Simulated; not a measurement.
SiH6SeO: single-point calculation

- system: SiH6SeO
- method: RKS PBE-D4/def2-TZVPPD

The geometry: rigid move from PBE0-D4/def2-TZVP.

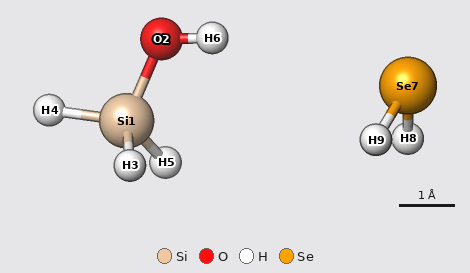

The input geometry (ball-and-stick view, seen at a tilt; atoms are numbered from 1 in the order of the input). Bond lengths as drawn: H–O 0.97 Å, H–Se 1.47 Å, H–Si 1.48 to 1.49 Å and O–Si 1.64 Å.

The input:
```yaml
crystal:
  periodic: [false, false, false]
  atoms:
    - {symbol: Si, position_ang: [0.447139, -0.192475, -1.406321]}
    - {symbol: O, position_ang: [0.109500, 1.293531, -0.795287]}
    - {symbol: H, position_ang: [-0.731928, -1.103728, -1.343681]}
    - {symbol: H, position_ang: [0.841794, 0.007081, -2.820219]}
    - {symbol: H, position_ang: [1.559081, -0.860656, -0.670395]}
    - {symbol: H, position_ang: [-0.170448, 1.307980, 0.129411]}
    - {symbol: Se, position_ang: [-1.167379, 0.417382, 3.718825]}
    - {symbol: H, position_ang: [0.007420, -0.462325, 3.740074]}
    - {symbol: H, position_ang: [-1.993643, -0.648237, 3.139079]}
basis:
  gaussian: {orbitals: "def2-TZVPPD.json"}
hamiltonian: {xc: pbe, dispersion: d4}
```

Run on 4 threads of Intel Xeon, 31 GiB of memory available, shared host.

Command:
```bash
dft run in.yaml --threads 4 --pin off --events-out ev --progress --plain --max-ram 9574MiB
```

The program's output:
```
Functional definition: PBE
  name "PBE"
  cite "Perdew, Burke & Ernzerhof, Phys. Rev. Lett. 77, 3865 (1996) doi:10.1103/PhysRevLett.77.3865"
  parent pbe
  parameter kappa = 0.804
  parameter beta = 0.06672455060314922
  exchange = pbe_x(kappa = kappa, mu = beta*pi^2/3)
  correlation = pbe_c(beta = beta)
1266 factors; their error is unknown
mean field evaluation 1: about -75351.2336 eV, gradient 6.2e1 eV
mean field evaluation 2: about -75317.4136 eV, gradient 1.4e2 eV
mean field evaluation 4: about -75357.6761 eV, gradient 4.2e0 eV
mean field evaluation 8: about -75357.7290 eV, gradient 1.1e-1 eV
mean field evaluation 16: about -75357.7009 eV, gradient 1.2e-4 eV
mean field -75357.70085060 eV, -2769.3444269755 hartree, gradient 2.8e-5 eV, S^2 0.000000; 0 other end points of the search recorded, 0 dependent functions left out
reference -75357.70091981 eV, -2769.3444295188 hartree; 31, 31 occupied and 216, 216 virtual orbitals, 1266 factors
Total energy: -75357.80038036 eV, -2769.3480846266 hartree
```

Summary:

| quantity | value |
| --- | --- |
| outcome | converged |
| total energy | −75357.8004 eV |
| mean-field energy | −75357.7009 eV |
| dispersion energy | −0.0995 eV |
| SCF solution under orbital rotations | stable |
| wall time | 1.1 s (CPU time 3.5 s) |
| peak memory | 0.56 GiB |
